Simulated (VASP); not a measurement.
**Mg3Sb2: structure and properties in VASP**

How well does LDA reproduce what experiment finds for Mg3Sb2? The cell is relaxed first, and properties follow on it. The steps: full relaxation (LDA), second relaxation, single point with fields (LDA), bands along the symmetry lines (LDA), density of states (LDA), zone-centre phonons (LDA), volume scan with LDA and fit for LDA. The start is a cell from a database of measured crystal structures.

Calculated with VASP 6.6.1; LDA; plane waves and PAW (Mg, Sb).

Experimental background.

For Mg3Sb2, trigonal CaAl2Si2-type (crushed Bridgman-grown crystals in quartz capillary under Ar, 299 K), “Chemical bonding origin of the unexpected isotropic physical properties in thermoelectric Mg3Sb2 and related materials” (2018, pmc:6226478) gives, by synchrotron powder XRD, Rietveld refinement: lattice constant a 4.56187 ± 3e-05 Å; lattice constant c 7.22944 ± 6e-05 Å.

Most raw output is cut from this account.

The database entry behind the starting cell differs from later determinations by our own check (about 0.5 % long), so it need not match the best structure at ambient conditions.

## 1. Starting point

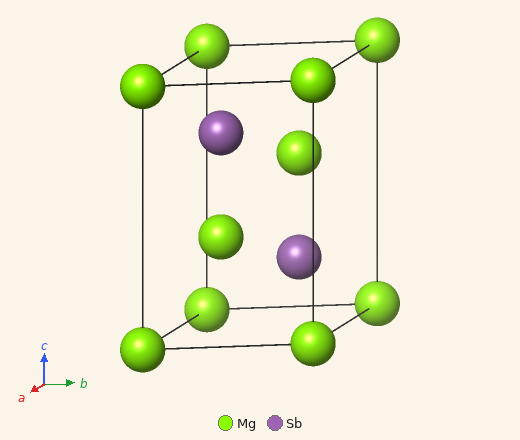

The starting structure, seen slightly off an axis (magnesium green, antimony purple). Some periodic images of atoms are drawn too.

Structure file:

```cif
data_structure
_symmetry_space_group_name_H-M 'P-3m1'
_symmetry_Int_Tables_number 164
_cell_length_a 4.5820
_cell_length_b 4.5820
_cell_length_c 7.2440
_cell_angle_alpha 90.000
_cell_angle_beta 90.000
_cell_angle_gamma 120.000
_cell_volume 131.71
loop_
_atom_site_label
_atom_site_type_symbol
_atom_site_symmetry_multiplicity
_atom_site_Wyckoff_symbol
_atom_site_fract_x
_atom_site_fract_y
_atom_site_fract_z
_atom_site_occupancy
Mg1 Mg 2 d 0.33333 0.66667 0.63000 1
Mg2 Mg 1 a 0.00000 0.00000 0.00000 1
Sb1 Sb 2 d 0.33333 0.66667 0.23500 1
```

## 2. Full relaxation (LDA)

Properties are meant for the cell that this level of theory prefers, so cell and atoms are relaxed first (ISIF = 3) until forces and stress are small; EDIFFG sets the threshold. LDA, the lowest rung, knows the local density alone.

The input, INCAR:

```
SYSTEM = Mg3Sb2
PREC = Accurate
ENCUT = 400
EDIFF = 1E-06
NELM = 100
ISMEAR = 1
SIGMA = 0.2
LREAL = .FALSE.
ALGO = Normal
GGA = CA
NBANDS = 14
LORBIT = 11
LWAVE = .FALSE.
LCHARG = .FALSE.
KPAR = 4
IBRION = 2
NSW = 60
ISIF = 3
EDIFFG = -0.01
```

The input, POSCAR:

```
Mg3Sb2
1.0
    4.5820000000      0.0000000000      0.0000000000
   -2.2910000000      3.9681284001      0.0000000000
    0.0000000000      0.0000000000      7.2440000000
Mg Sb
3 2
Direct
    0.3333333333      0.6666666667      0.6300000000
    0.6666666667      0.3333333333      0.3700000000
    0.0000000000      0.0000000000      0.0000000000
    0.3333333333      0.6666666667      0.2350000000
    0.6666666667      0.3333333333      0.7650000000
```

The input, KPOINTS:

```
Automatic mesh
0
Gamma
6 6 3
0 0 0
```

The projector-augmented-wave data sets are Mg and Sb (LDA family, release 64).

Command:

```sh
mpirun -np 4 vasp_std
```

The job ended after 28 s (4 MPI ranks of Intel Xeon Platinum 8259CL at 2.50GHz (Skylake/Cascade Lake), shared host; peak memory 0.71 GiB).

The gap is read on the k-mesh alone, so it is an upper bound where the band edges lie off the mesh. The gap is under twice the smearing width, so the edge states are partly filled and the run can't tell a small gap from a semimetal. Methfessel-Paxton smearing is not meant for a cell with a gap. The run keeps the 12 symmetry operations of its start, so it cannot find a distortion of lower symmetry.

Step by step:

```csv
step,energy less that of the first step (eV),largest force (eV/Å),pressure (GPa),volume (Å³)
1,0.0000,0.3615,-2.00,131.71
2,-0.0554,0.3747,0.06,125.54
3,-0.0562,0.3766,0.37,124.73
4,-0.0694,0.2194,0.20,124.76
5,-0.0760,0.0361,0.01,124.80
6,-0.0760,0.0390,-0.01,124.81
7,-0.0777,0.0126,-0.03,124.78
8,-0.0778,0.0027,-0.04,124.77
```

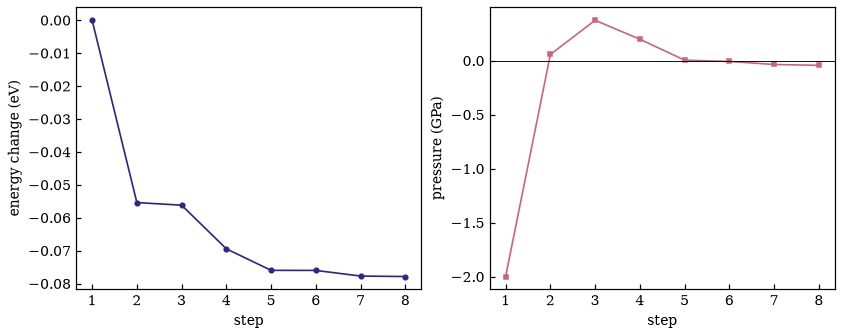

Energy and pressure along the relaxation.

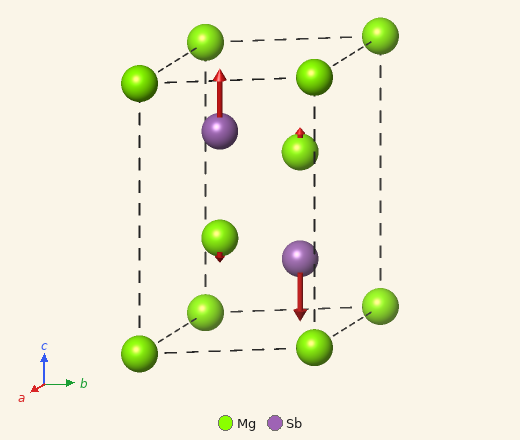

Displacements in the relaxation, exaggerated, measured against the changing cell; the longest in the cell stands for 0.08 Å. Some periodic images of atoms are drawn too.

```
conventional cell, symmetrised  before  after  change
                         a (Å)   4.582  4.499  -1.8 %
                         b (Å)   4.582  4.499  -1.8 %
                         c (Å)   7.244  7.117  -1.8 %
              volume (Å³/atom)   26.34  24.95  -5.3 %
```

The atoms that moved most (Å, as changes of fractional coordinates times the final cell):

```
atom     dx     dy      dz  length
 Sb4  0.000  0.000  -0.076   0.076
 Sb5  0.000  0.000   0.076   0.076
 Mg2  0.000  0.000  -0.016   0.016
 Mg1  0.000  0.000   0.016   0.016
```

Final coordinates:

```xyz
5
Lattice="4.4993 0.0000 0.0000 -2.2497 3.8965 0.0000 0.0000 0.0000 7.1170" Properties=species:S:1:pos:R:3 pbc="T T T"
Mg    0.0000    2.5977    4.4999
Mg    2.2497    1.2988    2.6171
Mg    0.0000    0.0000    0.0000
Sb    0.0000    2.5977    1.5968
Sb    2.2497    1.2988    5.5202
```

A gap read on the k-mesh alone can miss the band edges.

This step gave:

```yaml
electrons: 16
bands: 14
irreducible_k_points: 17
symmetry_operations: 12
free_energy_toten: -17.06 eV
energy_at_zero_smearing: -17.06 eV
fermi_energy: 4.811 eV
pressure: -0.04300 GPa
metallic: no
valence_top_at_k: 0, 0, 0
conduction_bottom_at_k: 0.3333, 0.3333, 0
least_direct_gap_at_k: 0, 0, 0
scf_cycles_over_all_ionic_steps: 48
gap_on_the_k_mesh: 0.1475 eV
least_direct_gap_on_the_k_mesh: 1.219 eV
```

It ends with a largest force of 0.003 eV/Å and a pressure of -0.04 GPa. The volume lies -5.3 % from that of the database's start, which holds the thermal and zero-point expansion of its experiment. LDA is known to overbind.

## 3. Second relaxation

A relaxation keeps the plane waves of the cell it began with, so it is repeated from the new cell, on a basis made for it.

INCAR is that of step 2.

The input, POSCAR:

```
Mg3Sb2
1.0
    4.4993315010      0.0000000000      0.0000000000
   -2.2496657505      3.8965353799      0.0000000000
    0.0000000000      0.0000000000      7.1170229015
Mg Sb
3 2
Direct
    0.3333333333      0.6666666667      0.6322715899
    0.6666666667      0.3333333333      0.3677284101
    0.0000000000      0.0000000000      0.0000000000
    0.3333333333      0.6666666667      0.2243603282
    0.6666666667      0.3333333333      0.7756396718
```

KPOINTS is that of step 2.

Command:

```sh
mpirun -np 4 vasp_std
```

Wall time 6.2 s (4 MPI ranks); peak memory 0.67 GiB.

Little changed from the start: no atom moved by 0.005 Å and no cell edge by 0.1 %.

This step gave:

```yaml
pressure: -0.04357 GPa
scf_cycles_over_all_ionic_steps: 12
gap_on_the_k_mesh: 0.1474 eV
```

It ends with a largest force of 0.003 eV/Å and a pressure of -0.04 GPa. The volume moved by under 0.01 %: the run met its threshold at the first step.

## 4. Single point with fields (LDA)

The relaxed cell gets a fresh self-consistent run, on a basis set for its own volume, to fix the density and to check the remaining stress.

INCAR, as its differences from that of step 3:

```diff
@@ -13,7 +13,5 @@
 LWAVE = .FALSE.
-LCHARG = .FALSE.
-KPAR = 4
-IBRION = 2
-NSW = 60
-ISIF = 3
-EDIFFG = -0.01
+LCHARG = .TRUE.
+ISIF = 2
+LELF = .TRUE.
+LVHAR = .TRUE.
```

POSCAR is that of step 3.

KPOINTS is that of step 3.

Command:

```sh
mpirun -np 4 vasp_std
```

Elapsed: 7.4 s, on 4 MPI ranks; peak memory 0.51 GiB.

This step gave:

```
SCF cycles : 13
bands      : 16
pressure   : -0.04481 GPa
```

Valence electrons inside each PAW sphere by angular momentum. Sphere charges, by row:

```csv
atom,s (e),p (e),d (e),tot (e)
Mg1,0.192,0.147,0.026,0.365
Mg2,0.192,0.147,0.026,0.365
Mg3,0.158,0.111,0.022,0.291
Sb4,1.128,1.456,0.014,2.597
Sb5,1.128,1.456,0.014,2.597
```

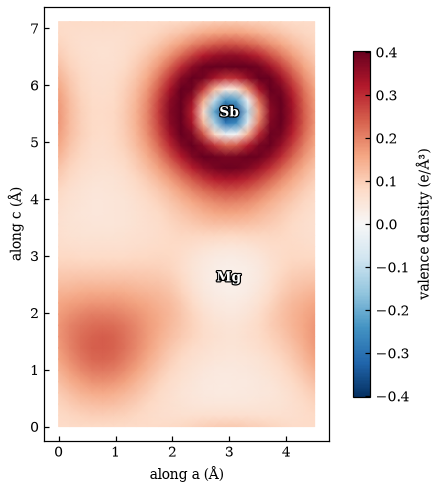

Valence density in the ac plane at fractional y = 0.333, with atoms of Mg and Sb within 0.2 Å of it. It is the smooth field of the valence electrons, not physical close to the nuclei.

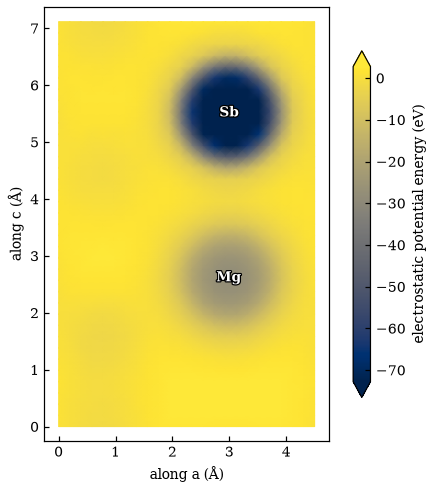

Electrostatic potential energy in the ac plane at fractional y = 0.333, with atoms of Mg and Sb within 0.2 Å of it. With pseudopotentials it is smooth inside the atoms' cores, unlike the true potential.

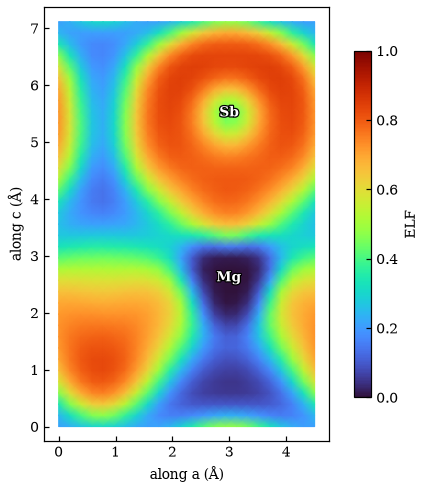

ELF in the ac plane at fractional y = 0.333, with atoms of Mg and Sb within 0.2 Å of it. It is the smooth field of the valence electrons, not physical close to the nuclei.

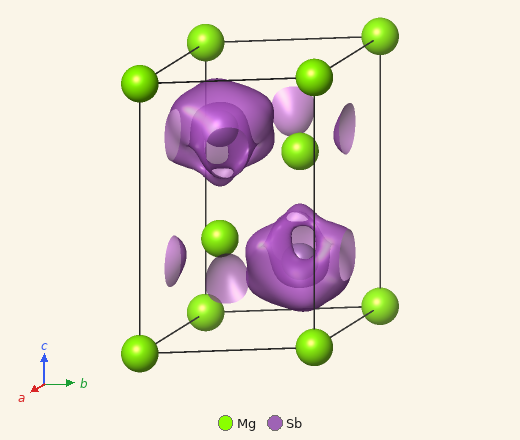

Surface of ELF = 0.79.

In this run the pressure is -0.04 GPa, small enough to go on.

## 5. Bands along the symmetry lines (LDA)

The mesh alone shows little of the dispersion and can miss band extrema, so KPOINTS_OPT adds a path through the symmetry points after the self-consistent cycle.

The input, INCAR:

```
SYSTEM = Mg3Sb2
PREC = Accurate
ENCUT = 400
EDIFF = 1E-06
NELM = 100
ISMEAR = 1
SIGMA = 0.2
LREAL = .FALSE.
ALGO = Normal
GGA = CA
NBANDS = 23
LORBIT = 11
LWAVE = .FALSE.
LCHARG = .FALSE.
KPAR = 4
```

POSCAR is that of step 4.

KPOINTS is that of step 4.

The input, KPOINTS_OPT:

```
Line mode
16
Line-mode
Reciprocal
  0.00000000   0.00000000   0.00000000 GAMMA
  0.50000000   0.00000000   0.00000000 M

  0.50000000   0.00000000   0.00000000 M
  0.33333333   0.33333333   0.00000000 K

  0.33333333   0.33333333   0.00000000 K
  0.00000000   0.00000000   0.00000000 GAMMA

  0.00000000   0.00000000   0.00000000 GAMMA
  0.00000000   0.00000000   0.50000000 A

  0.00000000   0.00000000   0.50000000 A
  0.50000000   0.00000000   0.50000000 L

  0.50000000   0.00000000   0.50000000 L
  0.33333333   0.33333333   0.50000000 H

  0.33333333   0.33333333   0.50000000 H
  0.00000000   0.00000000   0.50000000 A

  0.50000000   0.00000000   0.50000000 L
  0.50000000   0.00000000   0.00000000 M

  0.33333333   0.33333333   0.00000000 K
  0.33333333   0.33333333   0.50000000 H
```

Command:

```sh
mpirun -np 4 vasp_std
```

Run time: 41 s. Hardware: 4 MPI ranks; peak memory 0.8 GiB.

Spin-orbit coupling is off here; with elements this heavy it splits and shifts levels by tenths of an eV or more.

Numbers from this step:

```
SCF cycles                        : 12
bands                             : 23
pressure                          : -0.04226 GPa
least gap on mesh and path        : 0.1474 eV
least direct gap on mesh and path : 1.219 eV
```

Electronic bands along the path, in eV, zero at the valence-band top; v1 is the highest filled band, c1 the lowest empty one:

```
    point     v4     v3     v2     v1    c1    c2    c3    c4
        Γ  -1.17  -0.43  -0.43   0.00  1.22  1.23  3.04  3.04
        M  -3.43  -2.44  -2.34  -0.95  0.30  1.98  2.10  2.77
        K  -3.77  -2.72  -2.72  -2.67  0.15  4.19  4.30  4.30
        Γ  -1.17  -0.43  -0.43   0.00  1.22  1.23  3.04  3.04
        A  -0.82  -0.82  -0.80  -0.80  1.77  1.93  2.68  2.68
        L  -1.99  -1.76  -1.72  -1.64  0.44  1.24  1.70  2.10
        H  -4.23  -3.52  -1.05  -1.05  1.75  1.75  2.46  2.60
        A  -0.82  -0.82  -0.80  -0.80  1.77  1.93  2.68  2.68
jump to L  -1.99  -1.76  -1.72  -1.64  0.44  1.24  1.70  2.10
        M  -3.43  -2.44  -2.34  -0.95  0.30  1.98  2.10  2.77
jump to K  -3.77  -2.72  -2.72  -2.67  0.15  4.19  4.30  4.30
        H  -4.23  -3.52  -1.05  -1.05  1.75  1.75  2.46  2.60
```

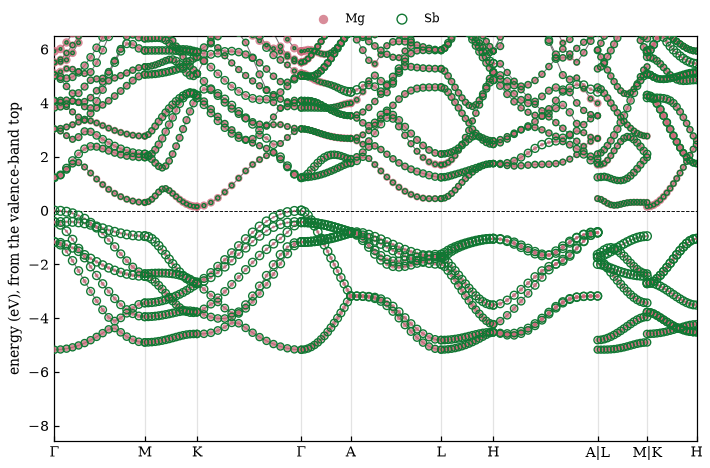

Electronic bands along the path; dots are coloured as in the legend, and their area grows with the weight.

The path finds the gap of the mesh within 0.02 eV, so the mesh comes close to both band edges.

## 6. Density of states (LDA)

A density of states needs more k-points than a total energy; ISMEAR = -5 takes tetrahedra, and LORBIT projects the states on the PAW spheres. The mesh is finer than in the run before.

INCAR, as its differences from that of step 5:

```diff
@@ -5,3 +5,3 @@
 NELM = 100
-ISMEAR = 1
+ISMEAR = -5
 SIGMA = 0.2
@@ -15 +15,2 @@
 KPAR = 4
+NEDOS = 2001
```

POSCAR is that of step 5.

The input, KPOINTS:

```
Automatic mesh
0
Gamma
9 9 5
0 0 0
```

Command:

```sh
mpirun -np 4 vasp_std
```

Wall time 23 s (4 MPI ranks); peak memory 0.88 GiB; 88 s of CPU time.

Numbers from this step:

| Item | Value |
| --- | --- |
| irreducible k-points | 50 |
| free energy (TOTEN) | -17.09 eV |
| Fermi energy | 4.763 eV |
| pressure | -0.03007 GPa |
| gap on the k-mesh | 0.1536 eV |
| least direct gap on the k-mesh | 1.222 eV |

The density of states has structure finer than the step of the table below, so its rows give means over 1 eV, whole bins alone (the curve runs from -12.0 to 4.30 eV). Peaks (eV: height): total -9.0: 6.62, -1.1: 4.97, 2.8: 4.75, 3.2: 4.54; Sb p -4.6: 0.718, -1.1: 1.59, 3.8: 0.348; Mg s -4.6: 0.339, 0.8: 0.255, 2.3: 0.242, 2.8: 0.269; Mg p -1.1: 0.179, 2.8: 0.279, 3.2: 0.354, 3.8: 0.275; Sb s -9.0: 3.72.

States under -12.0 eV and over 4.3 eV are left out. Table of density of states by energy, zero at the valence-band top; means over each step; values in states/eV/cell:

| energy (eV) | total | Sb p | Mg s | Mg p | Sb s | Sb d |
| --- | --- | --- | --- | --- | --- | --- |
| -11 | 0.0237 | 2.0e-5 | 0.00103 | 2.5e-5 | 0.0100 | 0 |
| -10 | 1.35 | 0.00418 | 0.0376 | 0.00900 | 0.633 | 5.0e-7 |
| -9 | 2.62 | 0.00651 | 0.0250 | 0.0287 | 1.41 | 2.1e-4 |
| -8 | 0 | 0 | 0 | 0 | 0 | 0 |
| -7 | 0 | 0 | 0 | 0 | 0 | 0 |
| -6 | 0 | 0 | 0 | 0 | 0 | 0 |
| -5 | 1.43 | 0.248 | 0.125 | 0.0203 | 0.0212 | 0.00111 |
| -4 | 2.34 | 0.431 | 0.166 | 0.0472 | 0.0776 | 0.00312 |
| -3 | 2.35 | 0.509 | 0.103 | 0.0794 | 0.0562 | 0.00623 |
| -2 | 3.09 | 0.811 | 0.0631 | 0.125 | 0.0363 | 0.0102 |
| -1 | 2.66 | 0.854 | 0.0226 | 0.0918 | 0.0206 | 0.00722 |
| 0 | 0.231 | 0.0479 | 0.0203 | 0.00544 | 0.00433 | 0.00400 |
| 1 | 1.56 | 0.0881 | 0.206 | 0.0596 | 0.0447 | 0.0521 |
| 2 | 2.65 | 0.149 | 0.189 | 0.127 | 0.122 | 0.0962 |
| 3 | 3.44 | 0.246 | 0.165 | 0.230 | 0.0851 | 0.162 |

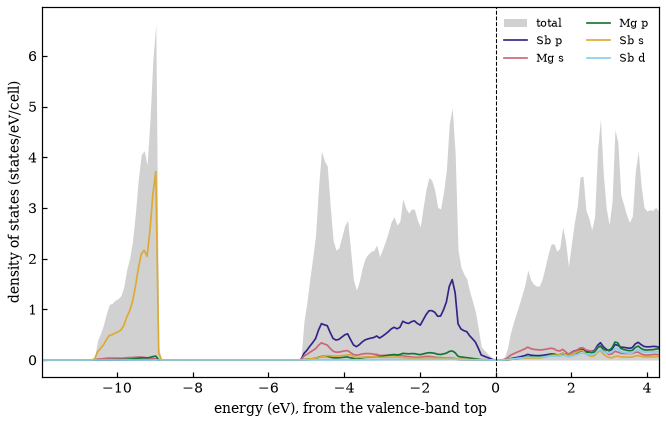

Density of states against energy.

The gap on this mesh is 0.15 eV. In the top eV of the valence band the largest shares in the PAW spheres are Sb p 35 %. The rest lies in smaller channels or between the spheres.

## 7. Zone-centre phonons (LDA)

Zone-centre modes test whether the atoms sit at a minimum within this cell. IBRION = 8 takes the force constants from linear response, which needs tightly converged orbitals.

The input, INCAR:

```
SYSTEM = Mg3Sb2
PREC = Accurate
ENCUT = 400
EDIFF = 1E-08
NELM = 100
ISMEAR = 1
SIGMA = 0.2
LREAL = .FALSE.
ALGO = Normal
GGA = CA
NBANDS = 14
LORBIT = 11
LWAVE = .FALSE.
LCHARG = .FALSE.
KPAR = 4
IBRION = 8
ISIF = 2
```

POSCAR is that of step 6.

The input, KPOINTS:

```
Automatic mesh
0
Gamma
8 8 5
0 0 0
```

Command:

```sh
mpirun -np 4 vasp_std
```

Run time: 4.2 min. Hardware: 4 MPI ranks; peak memory 2.5 GiB.

Energies printed during the response cycles are not total energies of the cell.

Numbers from this step:

```
bands                     : 14
irreducible k-points      : 40
pressure of the cell      : -0.02987 GPa
largest force of the cell : 0.008613 eV/Å
Fermi energy              : 4.855 eV
conduction bottom at k    : 0, 0.375, 0.4
gap on the k-mesh         : 0.2025 eV
```

Transverse limit, no LO-TO splitting. The modes at Γ (shares of kinetic energy by element, %):

```csv
mode,frequency (cm⁻¹),symmetry,Mg %,Sb %
1,0.0,acoustic,23,77
2,0.0,acoustic,23,77
3,0.0,acoustic,23,77
4,76.2,Eg,9,91
5,76.2,Eg,9,91
6,119.4,A1g,2,98
7,136.3,Eu,93,7
8,136.3,Eu,93,7
9,152.7,A2u,80,20
10,222.0,A1g,98,2
11,227.6,Eu,84,16
12,227.6,Eu,84,16
13,247.5,Eg,91,9
14,247.5,Eg,91,9
15,251.3,A2u,97,3
```

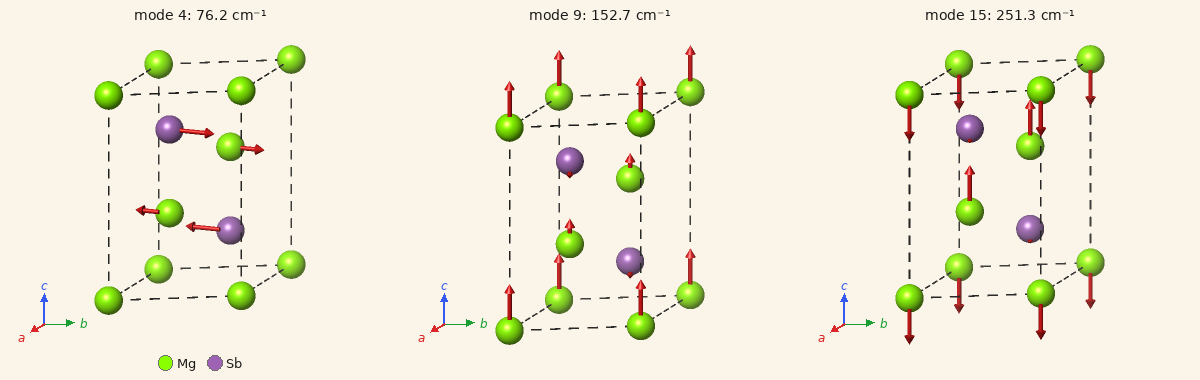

Displacement patterns of modes 4, 9 and 15 at Γ; arrows are exaggerated. Some periodic images of atoms are drawn too.

The three acoustic modes come out at zero, and all others are real. By the characters of their eigenvectors the optical modes sort into (cm⁻¹) Raman active: Eg 76, A1g 119, A1g 222, Eg 247; infrared active: Eu 136, A2u 153, Eu 228, A2u 251. With a centre of inversion no mode is active in both.

## 8. Volume scan with LDA, volume scale 0.94

An equation of state needs energies on both sides of the minimum, all on one mesh and cutoff.

INCAR, as its differences from that of step 7:

```diff
@@ -3,3 +3,3 @@
 ENCUT = 400
-EDIFF = 1E-08
+EDIFF = 1E-06
 NELM = 100
@@ -15,3 +15,2 @@
 KPAR = 4
-IBRION = 8
 ISIF = 2
```

POSCAR, as its differences from that of step 7:

```diff
@@ -2,5 +2,5 @@
 1.0
-    4.4993315010      0.0000000000      0.0000000000
-   -2.2496657505      3.8965353799      0.0000000000
-    0.0000000000      0.0000000000      7.1170229015
+    4.4074826369      0.0000000000      0.0000000000
+   -2.2037413184      3.8169919303      0.0000000000
+    0.0000000000      0.0000000000      6.9717367697
 Mg Sb
```

The input, KPOINTS:

```
Automatic mesh
0
Gamma
6 6 3
0 0 0
```

Command:

```sh
mpirun -np 4 vasp_std
```

Run time: 7.6 s. Hardware: 4 MPI ranks; peak memory 0.66 GiB.

The scan keeps the cell's shape and the fractional positions fixed.

This step gave:

- irreducible k-points: 17
- free energy (TOTEN): -16.98 eV
- energy at zero smearing: -16.99 eV
- Fermi energy: 5.371 eV
- pressure: 3.511 GPa
- conduction bottom at k: 0.3333, 0.3333, 0
- least direct gap at k: 0.5, 0, 0
- gap on the k-mesh: 0.06070 eV
- least direct gap on the k-mesh: 1.316 eV

Force by atom:

| atom | x (eV/Å) | y (eV/Å) | z (eV/Å) | size |
| --- | --- | --- | --- | --- |
| Mg1 | 0.000 | 0.000 | -0.027 | 0.027 |
| Mg2 | 0.000 | 0.000 | 0.027 | 0.027 |
| Mg3 | 0.000 | 0.000 | 0.000 | 0.000 |
| Sb4 | 0.000 | 0.000 | -0.156 | 0.156 |
| Sb5 | 0.000 | 0.000 | 0.156 | 0.156 |

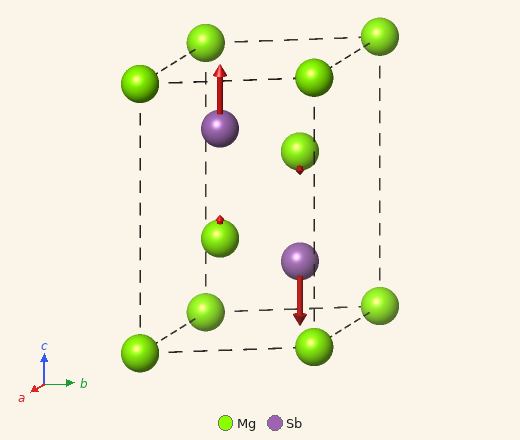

Force as arrows, the longest 0.156 eV/Å. Some periodic images of atoms are drawn too.

The pressure here is 3.51 GPa.

(Continued in part 2 of 2.)

[Lines on the potential files, build, host, timing and source positions are cut from VASP's logs without a mark.]

[Logs are printed without paths, hosts, clocks, repeated set-up lines and the standing remarks that a program may print on its own settings, such as how far it seeks lower states.]

[Hosts, paths, dates, database ids (printed as entryN), source tags and the programs' standing remarks are cut or masked in the printed files.]

[A measured line is paired with the nearest computed mode of its activity, which favours agreement.]

[In band tables of VASP the shares of atoms and orbitals are scaled to a sum of 1 inside the atoms' spheres.]
